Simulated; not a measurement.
**Vibrations at H_i in LaOF (P4/nmm)**

Aim: the vibrational modes that H_i brings to LaOF (P4/nmm) at charge +1. Model: a cell of 24 host atoms with 1 H put in, relaxed beforehand.

Main program and level: unnamed code; plane-wave PAW DFT, LDA; finite-displacement force constants among the atoms nearest to a defect, the others at rest.

## Step 1: Set-up

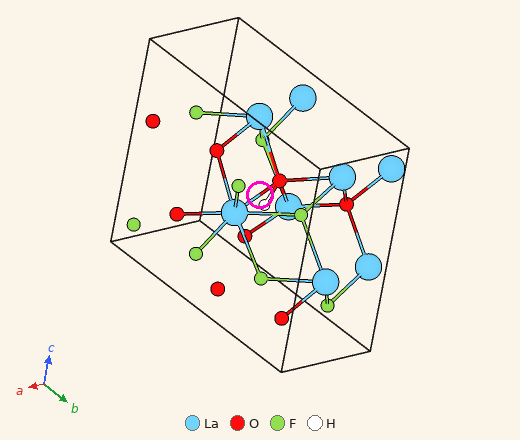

The starting structure, seen slightly off an axis (lanthanum blue, oxygen red, fluorine green, hydrogen white). A ring marks the centre wherever it is empty. Bonds to atoms that aren't drawn are left out.

The cell holds 25 atoms: 8 La, 8 O, 8 F and 1 H. Its edges and angles: a = 8.040 Å, b = 8.040 Å, c = 8.040 Å, α = 120.3°, β = 120.3°, γ = 89.5°. It derives from LaOF (space group P4/nmm). Nearest the centre at fractional (0.304, 0.179, 0.875): H25 at 1.05 Å, O9 at 1.08 Å, La1 at 1.41 Å, O13 at 2.10 Å, O15 at 2.33 Å, F24 at 2.45 Å, La5 at 2.88 Å, La2 at 3.04 Å. The cell carries charge +1.

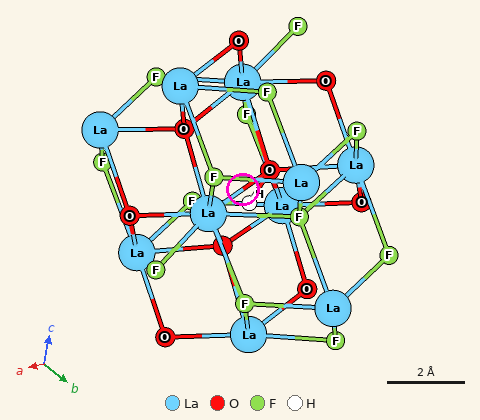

The atoms within 5 Å of the centre. A ring marks the centre wherever it is empty.

The cell's shortest repeat is 8.0 Å.

## Step 2: Vibrational modes, charge +1

Forces under small displacements give the force constants. A mode that lives on the defect needs only the atoms around it, at up to six displacements each.

The 5 atoms nearest to the defect's light atom are displaced in turn, the others stay at rest.

phon.qp1/input.yaml

```yaml
crystal:
  lattice:
    - [-4.00119479, 4.00119479, 5.71217699]
    - [4.00119479, -4.00119479, 5.71217699]
    - [4.00119479, 4.00119479, -5.71217699]
  atoms:
    - { symbol: La, position: [0.39134359134, 0.10357778668, 0.74924998774] }
    - { symbol: La, position: [0.35781409798, 0.60590398231, 0.24354814079] }
    - { symbol: La, position: [0.86953129372, 0.1142413948, 0.26540747154] }
    - { symbol: La, position: [0.85998075672, 0.61163629409, 0.7531800593] }
    - { symbol: La, position: [0.38971252834, 0.13667391399, 0.24356087134] }
    - { symbol: La, position: [0.39717323777, 0.64059496857, 0.75318719205] }
    - { symbol: La, position: [0.86188921513, 0.14472765497, 0.7492654863] }
    - { symbol: La, position: [0.8998347228, 0.65020611354, 0.2653982193] }
    - { symbol: O, position: [0.23955364692, 0.2370758559, -0.024865617] }
    - { symbol: O, position: [0.25985926106, 0.75353109882, 0.50212819637] }
    - { symbol: O, position: [0.74624329653, 0.24763237423, 0.50213608139] }
    - { symbol: O, position: [0.75900517519, 0.75655507127, 0.01404960807] }
    - { symbol: O, position: [0.02236058185, 0.01989352879, 0.54075955308] }
    - { symbol: O, position: [-0.00226230665, 0.49762828606, 0.00236536301] }
    - { symbol: O, position: [0.5086057037, 0.0037962524, 0.00237248297] }
    - { symbol: O, position: [0.49742805599, 0.49496227523, 0.49089317491] }
    - { symbol: F, position: [0.2589603392, 0.2465007247, 0.50237771536] }
    - { symbol: F, position: [0.25151712739, 0.74902986143, -0.00094993412] }
    - { symbol: F, position: [0.76127234707, 0.25879831915, 0.01855956732] }
    - { symbol: F, position: [0.74738032991, 0.75491654694, 0.50236533224] }
    - { symbol: F, position: [-0.0008252013, 0.00460935859, 0.00219122336] }
    - { symbol: F, position: [0.00608134478, 0.50362135519, 0.5081981338] }
    - { symbol: F, position: [0.49434350831, -0.00814312773, 0.48469917843] }
    - { symbol: F, position: [0.50700058473, 0.49661623698, 0.00219863277] }
    - { symbol: H, position: [0.14482673781, 0.14233545937, 0.78568581993] }
  host:
    repeats: [1, 1, 1]
    atoms:
      - { symbol: La, position: [0.35900089, 0.10900089, 0.75] }
      - { symbol: La, position: [0.35900089, 0.60900089, 0.25] }
      # ... 22 more atoms of the perfect host
total_charge: 1
basis:
  ecutwfc: 420
  xc_grid: 2
hamiltonian:
  xc: lda
kpoints:
  mp_grid: { grid: [1, 1, 1] }
scf:
  occupations: { method: fermi_dirac, width: 0.01 }
  max_iter: 60
output: {}
checkpoint:
  read: "../qp1.relax_smeared.run"
  write: "../phon.qp1.run"
  compress: false
  write_wavefunctions: false
  write_every: 100000
phonons:
  supercell: [1, 1, 1]
  displaced_sites: [0, 6, 8, 12, 24]
```

Launch:

```console
dft run input.yaml --threads 4 --pin off --max-ram 7536MiB --backend cpu --events-out ev --progress --plain --runs-dir out
```

Numbers of over 12 decimals in the logs are rounded to 6 here.

The log of the run:

```text
[... repeated set-up lines and file paths are left out, and long positions are rounded to six places ...]
Engine: dft, x86_64-unknown-linux-gnu
Pseudopotentials: kind: paw
Pseudopotential: La, paw, valence charge 11, recommended cutoff 420 eV (normal), La.paw
Pseudopotential: O, paw, valence charge 6, recommended cutoff 420 eV (normal), O.paw
Pseudopotential: F, paw, valence charge 7, recommended cutoff 420 eV (normal), F.paw
Pseudopotential: H, paw, valence charge 1, recommended cutoff 420 eV (normal), H.paw
Functional definition: SPW92
  exchange = slater_x
  correlation = pw_c
Crystal: 25 atoms, lattice volume = 365.798 Å³
Basis set: ecut = 420 eV, 7183 PW (Γ), exchange–correlation on 108×108×108 points (8 copies of the dense FFT grid, shifted against one another)
Bands: 121, of which v1, the nominal top of the filled ones, is band 96 counted from 1 (95 counted from 0)
Symmetry: 1 space group operations
k-points: 1
Non-local potential: La, projectors of the file, l = 0: 3, l = 1: 2, l = 2: 2, l = 3: 3
Non-local potential: O, projectors of the file, l = 0: 2, l = 1: 2, l = 2: 1
Non-local potential: F, projectors of the file, l = 0: 2, l = 1: 2, l = 2: 1
Non-local potential: H, projectors of the file, l = 0: 2, l = 1: 1
PAW form: soft (Blöchl's): semilocal exchange-correlation on the pseudo side does not see the compensation charge
PAW frozen core: La, regenerated for the run's functional, and the local potential with it (the file was generated under x = pbe(κ = 0.804, μ = 0.219515), c = pbe(β = 0.066725))
PAW frozen core: O, regenerated for the run's functional, and the local potential with it (the file was generated under x = pbe(κ = 0.804, μ = 0.219515), c = pbe(β = 0.066725))
PAW frozen core: F, regenerated for the run's functional, and the local potential with it (the file was generated under x = pbe(κ = 0.804, μ = 0.219515), c = pbe(β = 0.066725))
PAW one-centre angular grid: La, 590 points (default); XC on 64 Gauss nodes
PAW one-centre angular grid: O, 110 points (default); XC on 64 Gauss nodes
PAW one-centre angular grid: F, 110 points (default); XC on 64 Gauss nodes
PAW one-centre angular grid: H, 110 points (default); XC on 64 Gauss nodes
Initial density: read from a saved state, or passed on in memory by an earlier SCF of this step, an earlier step, the calling program or the single point that the run made first
Initial wavefunctions: those read from a saved state, or passed on in memory by an earlier step or the calling program
Functional: x = slater, c = lda
iter 1 solved again at ethr=1.35e-11 eV; its pass at ethr=3.10e-3 eV (dr2=2.59e-8 eV) is discarded
SCF iter   1: F=—  HF=-59477.096667 eV  |F-HF|=—  |Δ(HF+E_count)|=         —  Δρ=3.04e-6  dr2=2.57e-8  ethr=1.35e-11  ⟨swp⟩=1.0  Hψ=339  notcnv=0
preconditioner: auto → Resta (q_TF=auto, 2.450 Å⁻¹)  ε∞=4.6  [insulator: Δε(μ)=4.938 eV  Ē_g=13.550 eV  σ=0.010 eV  W_gap=1.00  n_scr=88 (ndim 8)  ℏωp=25.8 eV  f_vac=0.068  D(μ)=0.00/eV (n_scr^D=0)  ε∞_Penn≈4.6]
SCF iter   2: F=—  HF=-59477.096667 eV  |F-HF|=—  |Δ(HF+E_count)|=   3.38e-9  Δρ=1.23e-6  dr2=6.32e-9  ethr=1.34e-11  ⟨swp⟩=2.0  Hψ=209  notcnv=0
SCF iter   3: F=—  HF=-59477.096667 eV  |F-HF|=—  |Δ(HF+E_count)|=  1.60e-10  Δρ=7.10e-7  dr2=2.44e-9  ethr=3.29e-12  ⟨swp⟩=2.0  Hψ=169  notcnv=0
SCF iter   4: F=—  HF=-59477.096667 eV  |F-HF|=—  |Δ(HF+E_count)|=  2.11e-10  Δρ=3.34e-7  dr2=3.26e-10  ethr=1.27e-12  ⟨swp⟩=2.0  Hψ=201  notcnv=0
SCF iter   5: F=-59477.096667 eV  HF=-59477.096667 eV  |F-HF|=0.00e0  |Δ(HF+E_count)|=  5.09e-11  Δρ=1.07e-7  dr2=3.49e-11  ethr=1.00e-12  ⟨swp⟩=3.0  Hψ=477  notcnv=0
SCF 1 converged in 5 iterations: F = -59477.096667 eV  dr2 = 3.49e-11
[...]
SCF 2 converged in 9 iterations: F = -59477.096630 eV  dr2 = 2.21e-12
[...]
SCF 3 converged in 4 iterations: F = -59477.096638 eV  dr2 = 4.32e-12
[...]
SCF 4 converged in 9 iterations: F = -59477.096631 eV  dr2 = 2.36e-12
[...]
SCF 5 converged in 4 iterations: F = -59477.096637 eV  dr2 = 4.90e-12
[...]
SCF 6 converged in 9 iterations: F = -59477.096646 eV  dr2 = 3.77e-12
[...]
SCF 7 converged in 5 iterations: F = -59477.096644 eV  dr2 = 1.44e-12
[...]
SCF 8 converged in 9 iterations: F = -59477.096639 eV  dr2 = 3.87e-12
[...]
SCF 9 converged in 5 iterations: F = -59477.096632 eV  dr2 = 1.80e-12
[...]
SCF 10 converged in 9 iterations: F = -59477.096639 eV  dr2 = 3.97e-12
[...]
SCF 11 converged in 5 iterations: F = -59477.096631 eV  dr2 = 2.03e-12
[...]
SCF 12 converged in 8 iterations: F = -59477.096644 eV  dr2 = 4.44e-12
[...]
SCF 13 converged in 4 iterations: F = -59477.096643 eV  dr2 = 5.54e-12
[...]
SCF 14 converged in 9 iterations: F = -59477.096600 eV  dr2 = 4.10e-12
[...]
SCF 27 converged in 4 iterations: F = -59477.096621 eV  dr2 = 5.50e-12
[...]
SCF 28 converged in 9 iterations: F = -59477.096621 eV  dr2 = 4.24e-12
[...]
SCF 29 converged in 5 iterations: F = -59477.096622 eV  dr2 = 2.29e-12
[...]
SCF 30 converged in 9 iterations: F = -59477.096614 eV  dr2 = 4.88e-12
[...]
SCF 31 converged in 5 iterations: F = -59477.096620 eV  dr2 = 4.46e-12
SCF converged after 5 iterations
Free energy (F): -59477.096667 eV
Harris-Foulkes:  -59477.096667 eV  (|F-HF|=0.00e0)
Internal energy: -59477.096667 eV  (E = F + TS)
E sigma→0 (E₀):  -59477.096667 eV
Fermi energy:    10.725363 eV
--- Per-component energies (eV) ---
  E_band       = -294.332257
  E_kinetic    = 4604.517856
  E_local      = -9594.833931  (includes V_loc(G=0)·N_el)
  E_nonlocal   = 1809.887126
  E_hartree    = 3509.127712
  E_xc         = -2326.728368
  E_vxc        = -2753.622892  (∫ρ·V_xc dr)
  E_paw        = -44637.174948  (= ΣΔE_a)
  E_vpaw       = -1378.570834  (= ΣTr[D̂ρ^β])
  E_aug_tail   = 0.034993  (compensation charges beyond the density's cutoff)
  E_ewald      = -12846.190221
  E_core_change = 4.263116  (= ΣΔE_core)
  E_smearing   = -0.000000  (= −TS)
  E_closure    = -0.000000  (closes the sum)
  E_deformation_potential = 19.401904  (in the stress; not in F)
  Σ components = -59477.096667   (vs F -59477.096667, Δ=0.00e0)
--- Forces (eV/Å), atoms counted from 1 ---
  atom   1  La    -0.00023563     0.00276627     0.00036203
  atom   2  La    -0.00032904     0.00070504     0.00067819
  [... 2 atoms left out ...]
  atom   5  La     0.00046091    -0.00103446    -0.00035284
  [... 1 atom left out ...]
  atom   7  La     0.00217423    -0.00018551    -0.00108129
  [... 1 atom left out ...]
  atom   9  O     -0.00213015    -0.00228453    -0.00002166
  atom  10  O      0.00105902     0.00061958     0.00085122
  [... 2 atoms left out ...]
  atom  13  O     -0.00146615    -0.00109383     0.00030032
  [... 1 atom left out ...]
  atom  15  O      0.00021373    -0.00070479    -0.00044023
  [... 8 atoms left out ...]
  atom  24  F     -0.00106065    -0.00103665     0.00026400
  atom  25  H      0.00150902     0.00155814     0.00013805
  max |Σ_I F_I| component: 5.54e-6 eV/Å
--- Band table (eV) ---
  k-point 0: bands = ["-21.1091", "-20.9354", "-20.8563", "-20.7819", [... 113 left out ...] "14.0311", "14.0337", "14.0488", "14.0602"]
--- Phonons: 30 displaced members + reference (amplitude 0.0025 Å, Σ member SCF iterations 201) ---
  symmetry images taken by strict's conditions (phonons.symmetry_images: auto; settled by no image being taken that strict refuses)
  force constants formed among 5 of 25 sites (La 0, La 6, O 8, O 12, H 24); the other 20 at rest. The modes move the named sites alone.
  the frequencies, the zero-point energy and the sums are of the block with the acoustic sum rule laid on its rows. Row sums over every site: 5.7e-4 eV/Å² at the most
  transpose residual: 9.5e-5 eV/Å²
  largest component of a force at the reference: 2.8e-3 eV/Å on a named site, 1.7e-3 eV/Å on a site at rest
  frequencies among the named sites at Γ of the cell (cm⁻¹): 122.25 142.76 151.29 151.63 158.07 210.93 264.68 277.62 302.77 354.60 403.59 506.53 829.30 1821.51 1972.25
  unstable modes among the named sites: 0
  frequencies as built, with no sum rule (cm⁻¹): 122.25 142.76 151.28 151.63 158.07 210.93 264.67 277.60 302.76 354.59 403.58 506.53 829.27 1821.50 1972.23
  zero-point energy: 0.475465 eV/cell   skipped modes (ω ≤ 0): 0
  not written: the harmonic force-constant file, the file of eigenvectors (these modes' are written with the force constants), the density of states and the dispersion, which are of every site
```

The job ended after 16 s (4 threads of Intel Xeon 6975P-C (Granite Rapids), shared host; peak memory 0.55 GiB; 53 s of CPU time).

Frequencies (cm⁻¹): 122, 143, 151, 152, 158, 211, 265, 278, 303, 355, 404, 507, 829, 1822, 1972.

The highest modes, neighbours within 0.3 cm⁻¹ together, with the atoms that hold the largest share of the mass-weighted motion:

```tsv
mode (cm⁻¹)	modes	mostly on	share
1972	1	H25	0.99
1822	1	H25	0.88
829	1	H25	0.89
507	1	2 O atoms	0.92
404	1	2 O atoms	0.97
355	1	2 O atoms	1.00
303	1	2 O atoms	1.00
278	1	2 O atoms	0.89
265	1	2 O atoms	0.93
211	1	2 La atoms	0.98
158	1	2 La atoms	1.00
152	1	2 La atoms	0.98
```

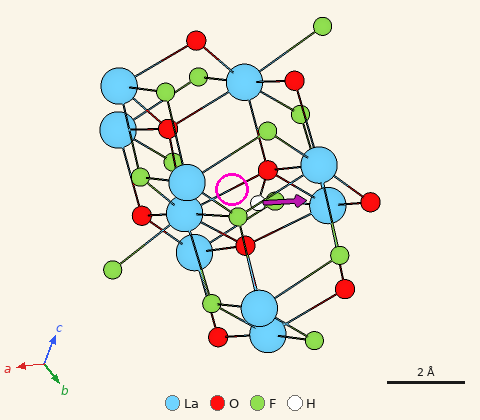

Displacements in the mode at 1972 cm⁻¹; arrows are exaggerated. A ring marks the centre wherever it is empty.

The same force constants with one atom's mass changed (harmonic; one of equivalent atoms and modes; a selection: the three modes with most weight on each atom were tried, and rows pass where the shift fits the atom's share). 0.113 u is the muon, whose zero-point motion makes the harmonic value poor.

```tsv
atom	mass (u)	new mass (u)	mode (cm⁻¹)	with the new mass (cm⁻¹)	old over new
H25	1.008	0.113	1972	5867	0.336
H25	1.008	2.014	1972	1399	1.410
H25	1.008	2.014	1822	1370	1.330
H25	1.008	2.014	829	622	1.333
H25	1.008	3.016	1972	1146	1.721
H25	1.008	3.016	1822	1187	1.535
H25	1.008	3.016	829	541	1.534
O13	15.999	17.999	506	489	1.036
O13	15.999	17.999	404	392	1.031
O9	15.999	17.999	355	341	1.041
O9	15.999	17.999	303	295	1.026
O9	15.999	17.999	265	256	1.035
```

## Step 3: What came out

* atoms displaced: 5
* highest modes: 1972, 1822, 829, 507 cm⁻¹
* highest mode lies on: H25, share 0.99

**Reading.** The highest mode among the displaced atoms lies at 1972 cm⁻¹, with a share of 0.99 on H25. More than 3 % above the host's highest zone-centre mode (552 cm⁻¹, from a linear-response run of the host's unit cell, which may be at another functional or a lower cutoff, so it is good to some per cent) lie 1972 cm⁻¹ (H25), 1822 cm⁻¹ (H25), 829 cm⁻¹ (H25). A mode above the host's spectrum can't spread into the crystal, and holding atoms can only lower the highest mode, so that one is local unless the host has higher modes off the zone centre. In the relaxed cell the nearest neighbours of H25 are O9 at 1.07 Å, O13 at 1.39 Å and La7 at 2.14 Å. Deuterium moves the 1972 cm⁻¹ mode to 1399 cm⁻¹, a ratio of 1.410 against √2 = 1.414 for a hydrogen on a fixed wall. These values are harmonic: anharmonicity lowers a free stretch of hydrogen by some per cent, and for hydrogen in a short hydrogen bond or a bridge it is much larger. Limits: harmonic modes at zero temperature, the far atoms held, one cell of 25 atoms sampled at the zone centre, and LDA's own bond lengths, which move frequencies by a few per cent.

[Logs are printed without paths, hosts, clocks, repeated set-up lines and the standing remarks that a program may print on its own settings, such as how far it seeks lower states.]

[Hosts, paths, dates, database ids (printed as entryN), source tags and the programs' standing remarks are cut or masked in the printed files.]

[For some hosts the program warned that the k-mesh of the response run may be too coarse for force constants and the static dielectric constant; such warnings are not shown here.]
